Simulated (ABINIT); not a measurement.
# The band structure of WS₂

Tungstenite (WS₂) (space group P6₃/mmc, No. 194), with a = 3.153 Å and c = 12.323 Å. These bands were computed with PBE in ABINIT (a plane-wave cutoff of 844 eV). Dots are the computed points. Zero is the top of the valence band.

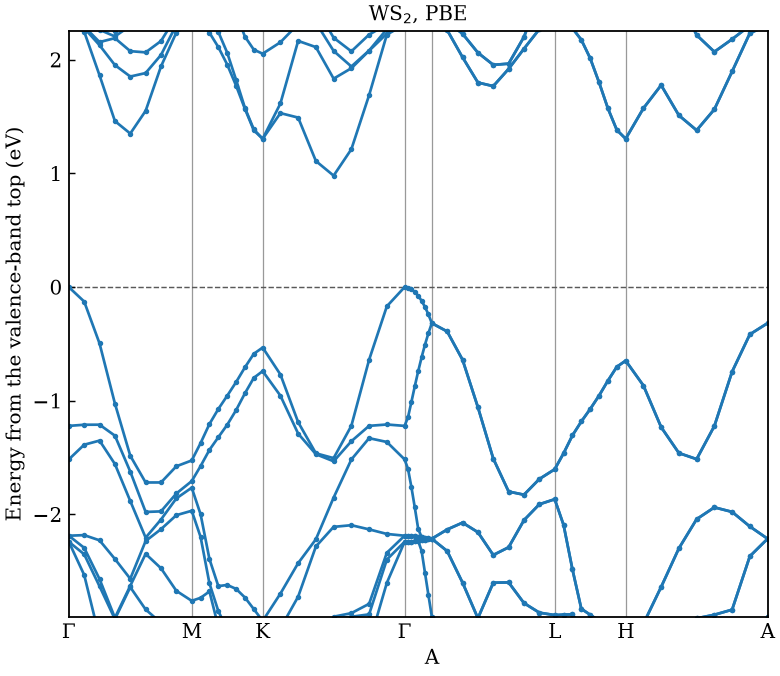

On the lines shown, the highest filled state is at Γ, the lowest empty one between Γ and K (about 50 % of the way from Γ). The gap between them is 0.98 eV and indirect; the smallest vertical gap is 1.84 eV, at K. Gaps from PBE tend to fall short of measured ones, often by a third or more. The run leaves out spin–orbit coupling, which for W splits and shifts bands noticeably.

| point | highest filled (eV) | lowest empty (eV) | difference (eV) |
| --- | --- | --- | --- |
| Γ | 0.00 | 2.31 | 2.31 |
| M | −1.53 | 2.33 | 3.86 |
| K | −0.53 | 1.31 | 1.84 |
| A | −0.32 | 2.30 | 2.62 |
| L | −1.60 | 2.35 | 3.95 |
| H | −0.65 | 1.31 | 1.95 |

Some of these levels lie outside the frame of the plot.

Measured cost of this study's runs, whether or not they are used above (ABINIT, PBE, WS2, 6 atoms, cutoff 31 Ha), all on 4 MPI ranks of Arm Neoverse V1, shared host:

| run | k-mesh | wall time |
| --- | --- | --- |
| SCF | 6×6×2 | 39 s |
| bands | – | 80 s |

Each time is that of one step. Some steps read the files of earlier runs, which need not all be listed here.
